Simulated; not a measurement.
# Anharmonic phonons and stability of BAs (F-43m), part 2 of 2

How do the phonons of BAs change with temperature at fixed cell?

DFT LDA, scalar-relativistic, plane waves, PAW; PAW set soft_1.

So far. Step 2 (A first coarse run): The start is under -3.9 GPa at this level and looks like an insulator or semiconductor on this mesh. Step 4 (Relaxing to small residual forces and stress): The residual pressure is 0.0089 GPa, small enough for phonons. The relaxed cell has a = 4.732 Å (conventional setting).

**6. Sampling the crystal at temperature**

Harmonic theory ignores how far atoms move; here frames sampled at temperature supply the forces, and the run stops at an error target or a frame limit.

input.yaml

```yaml
crystal:
  lattice:
    - [0.0, 2.3658283877, 2.3658283877]
    - [2.3658283877, 0.0, 2.3658283877]
    - [2.3658283877, 2.3658283877, 0.0]
  atoms:
    - { symbol: B, position: [0.0, 0.0, 0.0] }
    - { symbol: As, position: [0.25, 0.25, 0.25] }
kpoints:
  mp_grid: { grid: [6, 6, 6] }
hamiltonian:
  xc: lda
  pseudopotentials: { kind: paw, paw: { folder: soft_1 }, xc_functional: pbe }
scf:
  occupations: { method: fixed }
  lower_state_search: "off"
output:
  stress: true
  eigenvalues: true
phonons:
  method: fd
  dielectric: false
  supercell: [2, 2, 2]
  temperatures: { t_max: 1000, t_step: 50 }
  qpath:
    path:
      - [[0.0, 0.0, 0.0], [-0.5, -0.5, 0.0], [-0.375, -0.375, 0.25]]
      - [[-0.375, 0.0, 0.375], [0.0, 0.0, 0.0], [0.0, 0.0, 0.5], [-0.5, -0.25, 0.25], [-0.5, -0.5, 0.0]]
    npoints: 10
  self_consistent:
    temperatures: [100.0, 300.0, 600.0]
    max_frames: 96
    max_frequency_error: 3.0
```

Run with:

```bash
> dft run input.yaml --threads 8 --pin off --max-ram 16384MiB --backend cpu --events-out ev --progress --plain --runs-dir out
```

Numbers of over 12 decimals in the logs are rounded to 6 here.

What it wrote:

```text
[...]
Crystal: 16 atoms, lattice volume = 211.870 Å³
Basis set: ecut = 420 eV, 4111 PW (Γ)
Bands: 88, of which v1, the nominal top of the filled ones, is band 72 counted from 1 (71 counted from 0)
Symmetry: 192 space group operations
k-points: 4 of 27 (time reversal used)
[...]
SCF iter   1: F=—  HF=-39388.127072 eV  |F-HF|=—  |Δ(HF+E_count)|=         —  Δρ=9.33e-9  dr2=8.00e-14  ethr=1.00e-12  ⟨swp⟩=3.0  Hψ=902  notcnv=0
[...]
SCF iter   2: F=-39388.127072 eV  HF=-39388.127072 eV  |F-HF|=0.00e0  |Δ(HF+E_count)|=    0.00e0  Δρ=6.02e-9  dr2=4.59e-14  ethr=1.00e-12  ⟨swp⟩=3.0  Hψ=812  notcnv=0
SCF 1 converged in 2 iterations: F = -39388.127072 eV  dr2 = 4.59e-14
[...]
Symmetry: 2 space group operations
k-points: 10 of 27 (time reversal used)
[...]
SCF iter   7: F=-39388.127017 eV  HF=-39388.127017 eV  |F-HF|=0.00e0  |Δ(HF+E_count)|=  7.28e-12  Δρ=4.35e-8  dr2=5.13e-12  ethr=1.00e-12  ⟨swp⟩=4.7  Hψ=3943  notcnv=0
SCF 2 converged in 7 iterations: F = -39388.127017 eV  dr2 = 5.13e-12
[...]
SCF iter   7: F=-39388.127008 eV  HF=-39388.127008 eV  |F-HF|=7.28e-12  |Δ(HF+E_count)|=  1.46e-11  Δρ=3.36e-8  dr2=2.58e-12  ethr=1.00e-12  ⟨swp⟩=4.9  Hψ=3979  notcnv=0
SCF 3 converged in 7 iterations: F = -39388.127008 eV  dr2 = 2.58e-12
[...]
── the supercell at rest and the probe, ahead of the frames of phonons at temperature ──
Symmetry: 1 space group operations
k-points: 14 of 27 (time reversal used)
[...]
SCF iter   1: F=—  HF=-39393.825279 eV  |F-HF|=—  |Δ(HF+E_count)|=         —  Δρ=7.92e-2  dr2=1.70e1  ethr=3.10e-3  ⟨swp⟩=4.6  Hψ=3774  notcnv=0  defer=170
[...]
SCF iter  10: F=-39388.127072 eV  HF=-39388.127072 eV  |F-HF|=2.91e-11  |Δ(HF+E_count)|=   4.63e-9  Δρ=4.15e-7  dr2=3.47e-10  ethr=1.11e-12  ⟨swp⟩=4.6  Hψ=4548  notcnv=0
SCF 1 converged in 10 iterations: F = -39388.127072 eV  dr2 = 3.47e-10
SCF iter   1: F=—  HF=-39393.821803 eV  |F-HF|=—  |Δ(HF+E_count)|=         —  Δρ=7.92e-2  dr2=1.70e1  ethr=3.10e-3  ⟨swp⟩=4.9  Hψ=3783  notcnv=0  defer=169
[...]
SCF iter  10: F=-39388.123418 eV  HF=-39388.123418 eV  |F-HF|=8.00e-11  |Δ(HF+E_count)|=   2.12e-9  Δρ=4.70e-7  dr2=6.28e-10  ethr=1.11e-12  ⟨swp⟩=4.4  Hψ=4422  notcnv=0
SCF 2 converged in 10 iterations: F = -39388.123418 eV  dr2 = 6.28e-10
[...]
── population 1 of phonons at temperature: 8 frames at 600 K, the first ──
── frame 1/8 of population 1 ──
SCF iter   1: F=—  HF=-39392.181416 eV  |F-HF|=—  |Δ(HF+E_count)|=         —  Δρ=7.95e-2  dr2=1.72e1  ethr=3.10e-3  ⟨swp⟩=4.4  Hψ=3791  notcnv=0  defer=169
[...]
SCF iter  11: F=-39386.486523 eV  HF=-39386.486523 eV  |F-HF|=5.09e-11  |Δ(HF+E_count)|=  1.67e-10  Δρ=3.00e-7  dr2=2.60e-10  ethr=1.11e-12  ⟨swp⟩=4.0  Hψ=4123  notcnv=0
SCF 1 converged in 11 iterations: F = -39386.486523 eV  dr2 = 2.60e-10
── frame 2/8 of population 1 ──
SCF iter   1: F=—  HF=-39392.183572 eV  |F-HF|=—  |Δ(HF+E_count)|=         —  Δρ=7.96e-2  dr2=1.72e1  ethr=3.10e-3  ⟨swp⟩=4.7  Hψ=3782  notcnv=0  defer=177
[...]
SCF iter  11: F=-39386.482856 eV  HF=-39386.482856 eV  |F-HF|=2.91e-11  |Δ(HF+E_count)|=  5.82e-11  Δρ=2.35e-7  dr2=1.54e-10  ethr=1.11e-12  ⟨swp⟩=4.0  Hψ=4312  notcnv=0
SCF 1 converged in 11 iterations: F = -39386.482856 eV  dr2 = 1.54e-10
[...]
── frame 3/8 of population 1 ──
SCF iter   1: F=—  HF=-39392.155803 eV  |F-HF|=—  |Δ(HF+E_count)|=         —  Δρ=7.88e-2  dr2=1.69e1  ethr=3.10e-3  ⟨swp⟩=4.6  Hψ=3780  notcnv=0  defer=180
[...]
SCF iter  11: F=-39386.571989 eV  HF=-39386.571989 eV  |F-HF|=5.82e-11  |Δ(HF+E_count)|=  5.82e-11  Δρ=2.95e-7  dr2=2.63e-10  ethr=1.11e-12  ⟨swp⟩=4.0  Hψ=3900  notcnv=0
SCF 1 converged in 11 iterations: F = -39386.571989 eV  dr2 = 2.63e-10
[...]
k-point 2: bands = [... 68 lower, 8.8856, 8.8856, 9.1037, 9.1037, 12.0763, 13.0741, 13.9416, 14.4421, ... 12 higher]
  k-point 3: bands = [... 68 lower, 8.1926, 8.2809, 8.2809, 9.9569, 13.3071, 13.5751, 13.5751, 14.6384, ... 12 higher]
--- The result so far, ahead of the rings of phonons at temperature, which the run's own result has too ---
--- Phonons: 2 displaced members + reference (amplitude 0.0025 Å, Σ member SCF iterations 14) ---
  symmetry images taken by strict's conditions (phonons.symmetry_images: auto; settled by the asymmetry read); asymmetry of the core-correction force 1.8e-7 eV/Å at the most on a site, 1.9e-6 eV/Å summed over every site of the supercell
  ASR residual: 8.954e-5 → 0.000e0 eV/Å²; symmetrization residual: 7.518e-5 eV/Å²
  largest component of a force at the reference: 2.4e-16 eV/Å
  ASR residual per site (eV/Å²): 8.95e-5 2.93e-5
  Γ frequencies (cm⁻¹): 0.00 0.00 0.00 701.99 701.99 701.99
  density of states and harmonic sums: on the 2×2×2 q-mesh (no non-analytic term)
  zero-point energy: 0.162156 eV/cell   skipped modes (ω ≤ 0): 3   left out of the sums: 6.25e-2 of the cell's modes: C_V's classical limit lies that fraction below 3 k_B per atom; for a crystal, a wire or a layer, F and S can be off by more, and a phonons.interpolated_qmesh denser along its periods is the remedy for the sampling
[...]
nothing is told beyond the Gaussian: the rings are not walked yet
    frequencies (cm⁻¹; below zero: imaginary; ±: error) of the harmonic crystal, of the Gaussian, of the free energy's second derivatives, each in its own ascending order
      q 0.0000 0.0000 0.0000
           701.99      701.63 ±  0.21      697.63 ±  0.34
           701.99      701.63 ±  0.21      697.63 ±  0.34
           701.99      701.63 ±  0.21      697.63 ±  0.34
      q 0.0000 0.0000 0.5000, and 3 like it
           138.19      136.53 ±  0.11      136.44 ±  0.10
           138.19      136.53 ±  0.11      136.44 ±  0.10
           312.78      312.78 ±  0.09      312.07 ±  0.09
           678.05      678.74 ±  0.09      674.98 ±  0.15
           678.05      678.74 ±  0.09      674.98 ±  0.15
           713.92      714.34 ±  0.35      711.22 ±  1.85
      q 0.0000 0.5000 0.5000, and 2 like it
           191.82      189.80 ±  0.05      189.67 ±  0.04
           191.82      189.80 ±  0.05      189.67 ±  0.04
           321.87      321.61 ±  0.22      320.89 ±  0.22
           640.58      642.39 ±  0.09      638.54 ±  0.37
           640.58      642.39 ±  0.09      638.54 ±  0.37
           741.13      741.25 ±  0.61      738.40 ±  2.26
  at 300 K
[...]
the ions' mean positions are those at rest
[...]
pressure 1.1799 ± 0.0182 GPa; at rest 0.0516, so that the ions' motion makes +1.1283
[...]
nothing is told beyond the Gaussian: the rings are not walked yet
[...]
q 0.0000 0.0000 0.0000
           701.99      700.11 ±  0.39      693.99 ±  0.39
           701.99      700.11 ±  0.39      693.99 ±  0.39
           701.99      700.11 ±  0.39      693.99 ±  0.39
      q 0.0000 0.0000 0.5000, and 3 like it
           138.19      136.43 ±  0.10      136.25 ±  0.09
           138.19      136.43 ±  0.10      136.25 ±  0.09
           312.78      312.38 ±  0.18      311.26 ±  0.17
           678.05      677.33 ±  0.20      671.76 ±  0.23
           678.05      677.33 ±  0.20      671.76 ±  0.23
           713.92      712.66 ±  0.22      708.19 ±  0.23
      q 0.0000 0.5000 0.5000, and 2 like it
[...]
at 600 K
[...]
the ions' mean positions are those at rest
[...]
pressure 1.6570 ± 0.0353 GPa; at rest 0.0516, so that the ions' motion makes +1.6053
[...]
nothing is told beyond the Gaussian: the rings are not walked yet
[...]
q 0.0000 0.0000 0.0000
[...]
q 0.0000 0.0000 0.5000, and 3 like it
[...]
q 0.0000 0.5000 0.5000, and 2 like it
[...]
ASR residual: 8.954e-5 → 0.000e0 eV/Å²; symmetrization residual: 7.518e-5 eV/Å²
  largest component of a force at the reference: 2.4e-16 eV/Å
  ASR residual per site (eV/Å²): 8.95e-5 2.93e-5
  Γ frequencies (cm⁻¹): 0.00 0.00 0.00 701.99 701.99 701.99
  density of states and harmonic sums: on the 2×2×2 q-mesh (no non-analytic term)
[...]
--- Phonons at temperature: the self-consistent harmonic approximation ---
  32 frames of 16 atoms (2×2×2 cells), in populations of 8, 8 at 600 K and 8 at 300 K and 8 at 100 K: nothing lacks frames
  at 100 K
[...]
the ions' mean positions are those at rest
[...]
pressure 1.0685 ± 0.0105 GPa; at rest 0.0516, so that the ions' motion makes +1.0169
[...]
beyond the Gaussian, in the hollow that it stands in and those that the ions reach from there, by exact statistics on the surface that is fitted to the frames (rings of 22 beads):
      free energy -0.000172 ± 0.000025 eV a cell
      leaving out a pair of frames, or group of many, changes the fitted energy by up to 0.01 k_B T, T the rings' temperature (one standard deviation); of these ± those of the frequencies lack the bias that few frames leave, and those of the mean squares the mean places' part of it
      pressure -0.0018 ± 0.0016 GPa; with it, by the rings' own mean, 1.0667 ± 0.0104, so that the ions' motion makes +1.0151: by the supercell's own 45 modes alone, as the Gaussian's
      mean square displacement, over the three axes, of site 0 from 0, B, the most changed: 0.00846 ± 0.00002 Å², of which +0.00003 beyond the Gaussian's
      softest frequency by how far the rings' centres move (above zero always: no sign of whether the crystal stands): 136.46 ± 0.11 cm⁻¹ at q 0.5000 0.5000 0.5000
[...]
q 0.0000 0.0000 0.0000
[...]
q 0.0000 0.0000 0.5000, and 3 like it
[...]
q 0.0000 0.5000 0.5000, and 2 like it
[...]
at 300 K
[...]
the ions' mean positions are those at rest
[...]
pressure 1.1799 ± 0.0182 GPa; at rest 0.0516, so that the ions' motion makes +1.1283
[...]
free energy -0.000266 ± 0.000061 eV a cell
[...]
q 0.0000 0.0000 0.0000
[...]
q 0.0000 0.0000 0.5000, and 3 like it
[...]
q 0.0000 0.5000 0.5000, and 2 like it
[...]
at 600 K
[...]
the ions' mean positions are those at rest
[...]
pressure 1.6570 ± 0.0353 GPa; at rest 0.0516, so that the ions' motion makes +1.6053
[...]
free energy -0.001021 ± 0.000081 eV a cell
[...]
pressure +0.0063 ± 0.0056 GPa; with it, by the rings' own mean, 1.6632 ± 0.0185, so that the ions' motion makes +1.6116: by the supercell's own 45 modes alone, as the Gaussian's
[...]
q 0.0000 0.0000 0.0000
[...]
q 0.0000 0.0000 0.5000, and 3 like it
[...]
678.05      675.62 ±  0.62      665.28 ±  0.72
           713.92      710.58 ±  0.54      702.38 ±  0.59
      q 0.0000 0.5000 0.5000, and 2 like it
           191.82      189.07 ±  0.37      188.48 ±  0.36
           191.82      189.07 ±  0.37      188.48 ±  0.36
           321.87      319.79 ±  0.39      317.72 ±  0.39
           640.58      640.81 ±  0.47      630.57 ±  0.57
           640.58      640.81 ±  0.47      630.57 ±  0.57
           741.13      737.27 ±  0.76      729.69 ±  0.82
```

Run time: 2.7 min. Hardware: 8 threads of Arm Neoverse V2, shared host; peak memory 1.1 GiB; 20 min of CPU time.

Numbers from this step:

| Quantity | Value |
| --- | --- |
| point group | -43m |
| frames solved | 32 |
| pressure of the lattice at rest | 0.05162 GPa |

100 K; each column in its own order of rank; one wavevector of each set of like ones; translations left out; no LO-TO term. Modes at 100K, by row:

| q1 | q2 | q3 | rank | harmonic (cm⁻¹) | gaussian (cm⁻¹) | gaussian error (cm⁻¹) | hessian (cm⁻¹) | hessian error (cm⁻¹) | path integral (cm⁻¹) | path integral error (cm⁻¹) |
| --- | --- | --- | --- | --- | --- | --- | --- | --- | --- | --- |
| 0 | 0 | 0 | 1 | 702 | 701.6 | 0.2 | 697.6 | 0.3 | 698 | 0.8 |
| 0 | 0 | 0 | 2 | 702 | 701.6 | 0.2 | 697.6 | 0.3 | 698 | 0.8 |
| 0 | 0 | 0 | 3 | 702 | 701.6 | 0.2 | 697.6 | 0.3 | 698 | 0.8 |
| 0 | 0 | 0.5 | 1 | 138.2 | 136.5 | 0.1 | 136.4 | 0.1 | 136.5 | 0.1 |
| 0 | 0 | 0.5 | 2 | 138.2 | 136.5 | 0.1 | 136.4 | 0.1 | 136.5 | 0.1 |
| 0 | 0 | 0.5 | 3 | 312.8 | 312.8 | 0.1 | 312.1 | 0.1 | 312 | 0.2 |
| 0 | 0 | 0.5 | 4 | 678 | 678.7 | 0.1 | 675 | 0.1 | 674.7 | 0.5 |
| 0 | 0 | 0.5 | 5 | 678 | 678.7 | 0.1 | 675 | 0.1 | 674.7 | 0.5 |
| 0 | 0 | 0.5 | 6 | 713.9 | 714.3 | 0.4 | 711.2 | 1.9 | 711.1 | 0.5 |
| 0 | 0.5 | 0.5 | 1 | 191.8 | 189.8 | 0 | 189.7 | 0 | 189.7 | 0.1 |
| 0 | 0.5 | 0.5 | 2 | 191.8 | 189.8 | 0 | 189.7 | 0 | 189.7 | 0.1 |
| 0 | 0.5 | 0.5 | 3 | 321.9 | 321.6 | 0.2 | 320.9 | 0.2 | 321.1 | 0.3 |
| 0 | 0.5 | 0.5 | 4 | 640.6 | 642.4 | 0.1 | 638.5 | 0.4 | 638 | 0.4 |
| 0 | 0.5 | 0.5 | 5 | 640.6 | 642.4 | 0.1 | 638.5 | 0.4 | 638 | 0.4 |
| 0 | 0.5 | 0.5 | 6 | 741.1 | 741.3 | 0.6 | 738.4 | 2.3 | 738.2 | 0.6 |

300 K; each column in its own order of rank; one wavevector of each set of like ones; translations left out; no LO-TO term. Modes at 300K, by row:

| q1 | q2 | q3 | rank | harmonic (cm⁻¹) | gaussian (cm⁻¹) | gaussian error (cm⁻¹) | hessian (cm⁻¹) | hessian error (cm⁻¹) | path integral (cm⁻¹) | path integral error (cm⁻¹) |
| --- | --- | --- | --- | --- | --- | --- | --- | --- | --- | --- |
| 0 | 0 | 0 | 1 | 702 | 700.1 | 0.4 | 694 | 0.4 | 694.4 | 1.3 |
| 0 | 0 | 0 | 2 | 702 | 700.1 | 0.4 | 694 | 0.4 | 694.4 | 1.3 |
| 0 | 0 | 0 | 3 | 702 | 700.1 | 0.4 | 694 | 0.4 | 694.4 | 1.3 |
| 0 | 0 | 0.5 | 1 | 138.2 | 136.4 | 0.1 | 136.2 | 0.1 | 136.3 | 0.1 |
| 0 | 0 | 0.5 | 2 | 138.2 | 136.4 | 0.1 | 136.2 | 0.1 | 136.3 | 0.1 |
| 0 | 0 | 0.5 | 3 | 312.8 | 312.4 | 0.2 | 311.3 | 0.2 | 311 | 0.3 |
| 0 | 0 | 0.5 | 4 | 678 | 677.3 | 0.2 | 671.8 | 0.2 | 671.8 | 0.7 |
| 0 | 0 | 0.5 | 5 | 678 | 677.3 | 0.2 | 671.8 | 0.2 | 671.8 | 0.7 |
| 0 | 0 | 0.5 | 6 | 713.9 | 712.7 | 0.2 | 708.2 | 0.2 | 708.1 | 0.7 |
| 0 | 0.5 | 0.5 | 1 | 191.8 | 189.7 | 0.1 | 189.4 | 0.1 | 189.5 | 0.2 |
| 0 | 0.5 | 0.5 | 2 | 191.8 | 189.7 | 0.1 | 189.4 | 0.1 | 189.5 | 0.2 |
| 0 | 0.5 | 0.5 | 3 | 321.9 | 321 | 0.3 | 319.9 | 0.3 | 319.9 | 0.4 |
| 0 | 0.5 | 0.5 | 4 | 640.6 | 641.6 | 0.1 | 636 | 0.2 | 636.7 | 0.9 |
| 0 | 0.5 | 0.5 | 5 | 640.6 | 641.6 | 0.1 | 636 | 0.2 | 636.7 | 0.9 |
| 0 | 0.5 | 0.5 | 6 | 741.1 | 739.4 | 0.4 | 735.2 | 0.4 | 735.5 | 1 |

600 K; each column in its own order of rank; one wavevector of each set of like ones; translations left out; no LO-TO term. Modes at 600K, by row:

| q1 | q2 | q3 | rank | harmonic (cm⁻¹) | gaussian (cm⁻¹) | gaussian error (cm⁻¹) | hessian (cm⁻¹) | hessian error (cm⁻¹) | path integral (cm⁻¹) | path integral error (cm⁻¹) |
| --- | --- | --- | --- | --- | --- | --- | --- | --- | --- | --- |
| 0 | 0 | 0 | 1 | 702 | 697.2 | 0.7 | 685.9 | 0.9 | 683.1 | 1.5 |
| 0 | 0 | 0 | 2 | 702 | 697.2 | 0.7 | 685.9 | 0.9 | 683.1 | 1.5 |
| 0 | 0 | 0 | 3 | 702 | 697.2 | 0.7 | 685.9 | 0.9 | 683.1 | 1.5 |
| 0 | 0 | 0.5 | 1 | 138.2 | 135.8 | 0.3 | 135.4 | 0.3 | 135.3 | 0.2 |
| 0 | 0 | 0.5 | 2 | 138.2 | 135.8 | 0.3 | 135.4 | 0.3 | 135.3 | 0.2 |
| 0 | 0 | 0.5 | 3 | 312.8 | 311.8 | 0.4 | 309.7 | 0.4 | 309.4 | 0.4 |
| 0 | 0 | 0.5 | 4 | 678 | 675.6 | 0.6 | 665.3 | 0.7 | 664.6 | 1.1 |
| 0 | 0 | 0.5 | 5 | 678 | 675.6 | 0.6 | 665.3 | 0.7 | 664.6 | 1.1 |
| 0 | 0 | 0.5 | 6 | 713.9 | 710.6 | 0.5 | 702.4 | 0.6 | 700.6 | 1.2 |
| 0 | 0.5 | 0.5 | 1 | 191.8 | 189.1 | 0.4 | 188.5 | 0.4 | 188.4 | 0.3 |
| 0 | 0.5 | 0.5 | 2 | 191.8 | 189.1 | 0.4 | 188.5 | 0.4 | 188.4 | 0.3 |
| 0 | 0.5 | 0.5 | 3 | 321.9 | 319.8 | 0.4 | 317.7 | 0.4 | 317.9 | 0.4 |
| 0 | 0.5 | 0.5 | 4 | 640.6 | 640.8 | 0.5 | 630.6 | 0.6 | 630.4 | 1 |
| 0 | 0.5 | 0.5 | 5 | 640.6 | 640.8 | 0.5 | 630.6 | 0.6 | 630.4 | 1 |
| 0 | 0.5 | 0.5 | 6 | 741.1 | 737.3 | 0.8 | 729.7 | 0.8 | 729.3 | 1.3 |

By temperature, by row:

| T (K) | verdict | pressure (GPa) | error (GPa) | vibrational free energy (eV/cell) | entropy (J/mol-cell/K) | free energy beyond the Gaussian (eV/cell) | mean-square displacement of the first B, sum over three axes, rings (Å²) | rings doubtful |
| --- | --- | --- | --- | --- | --- | --- | --- | --- |
| 100 | stable | 1.068 | 0.011 | 0.1603 | 5.973 | -1.72e-4 | 0.008462 | false |
| 300 | stable | 1.18 | 0.018 | 0.1246 | 28.1 | -2.66e-4 | 0.01176 | false |
| 600 | stable | 1.657 | 0.035 | -0.005126 | 53.66 | -0.00102 | 0.01917 | false |

The lowest frequency on the supercell's wavevectors (translations apart) by temperature:

| temperature (K) | harmonic (cm⁻¹) | gaussian (cm⁻¹) | hessian (cm⁻¹) | path integral (cm⁻¹) |
| --- | --- | --- | --- | --- |
| 100 | 138 | 136 | 136 | 136 |
| 300 | 138 | 136 | 136 | 136 |
| 600 | 138 | 136 | 135 | 135 |

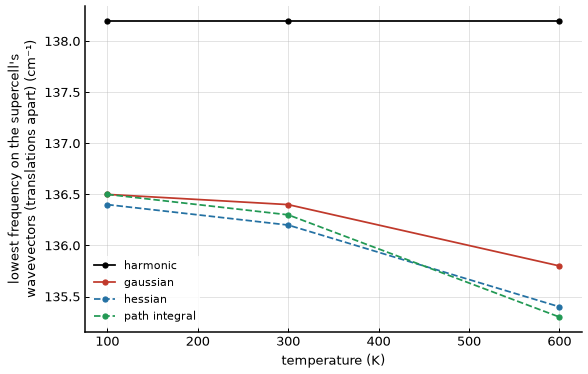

Lowest frequency on the supercell's wavevectors (translations apart), plotted against temperature.

Free-energy Hessian at 600 K, interpolated by phonopy, no LO-TO term. The phonon branches at the labelled points (cm⁻¹):

| point | branch 1 | branch 2 | branch 3 | branch 4 | branch 5 | branch 6 |
| --- | --- | --- | --- | --- | --- | --- |
| Γ | 0 | 0 | 0 | 686 | 686 | 686 |
| X | 188 | 188 | 318 | 631 | 631 | 730 |
| U | 175 | 241 | 295 | 641 | 650 | 707 |
| jump to K | 175 | 241 | 295 | 641 | 650 | 707 |
| Γ | 0 | 0 | 0 | 686 | 686 | 686 |
| L | 135 | 135 | 310 | 665 | 665 | 702 |
| W | 207 | 237 | 287 | 632 | 674 | 689 |
| X | 188 | 188 | 318 | 631 | 631 | 730 |

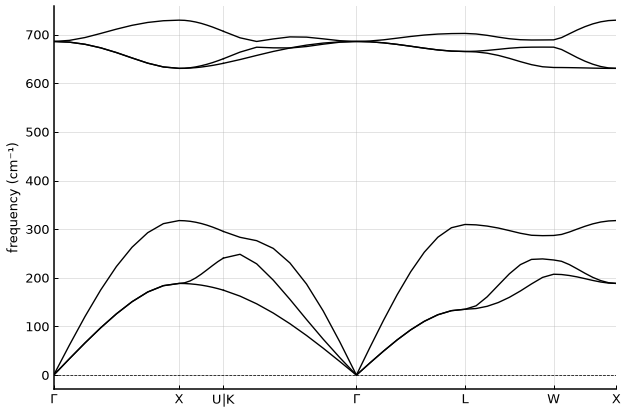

Phonon branches along the path.

On this path the spectrum ends at 730 cm⁻¹ (at X). No branch goes imaginary on this path.

**7. Results**

| Property | Result |
| --- | --- |
| 100 K | stable; softest mode 136 cm⁻¹ (harmonic 138); pressure 1.07 GPa |
| 300 K | stable; softest mode 136 cm⁻¹ (harmonic 138); pressure 1.18 GPa |
| 600 K | stable; softest mode 135 cm⁻¹ (harmonic 138); pressure 1.66 GPa |

**Reading.** At fixed cell BAs is judged stable at 100 K, stable at 300 K and stable at 600 K. The crystal is harmonically stable on these wavevectors; at fixed cell its lowest frequency is 138 cm⁻¹ in the harmonic picture and 135 cm⁻¹ from the free energy at 600 K. At 600 K the largest relative shift among harmonically stable modes above 20 cm⁻¹ that exceeds three times its error is at q = (0, 0, 0): 702 cm⁻¹ becomes 686 ± 0.9 cm⁻¹, matching modes by rank. The pressure column includes 0.052 GPa of the lattice at rest on the supercell's coarser k-mesh; in the Gaussian the ions' motion adds +1.61 GPa at 600 K, from the supercell's own modes alone. The cell is held fixed, the 16-atom supercell samples only its own wavevectors, and LO–TO splitting and linewidths are not included; the verdicts are statistical. The PAW files were made for PBE and are used here under another functional, for which the program regenerates the frozen cores.

[Logs are printed without paths, hosts, clocks, repeated set-up lines and the standing remarks that a program may print on its own settings, such as how far it seeks lower states.]

[Hosts, paths, dates, database ids (printed as entryN), source tags and the programs' standing remarks are cut or masked in the printed files.]

[A step with changed settings may run another functional than the one named; its input shows which.]
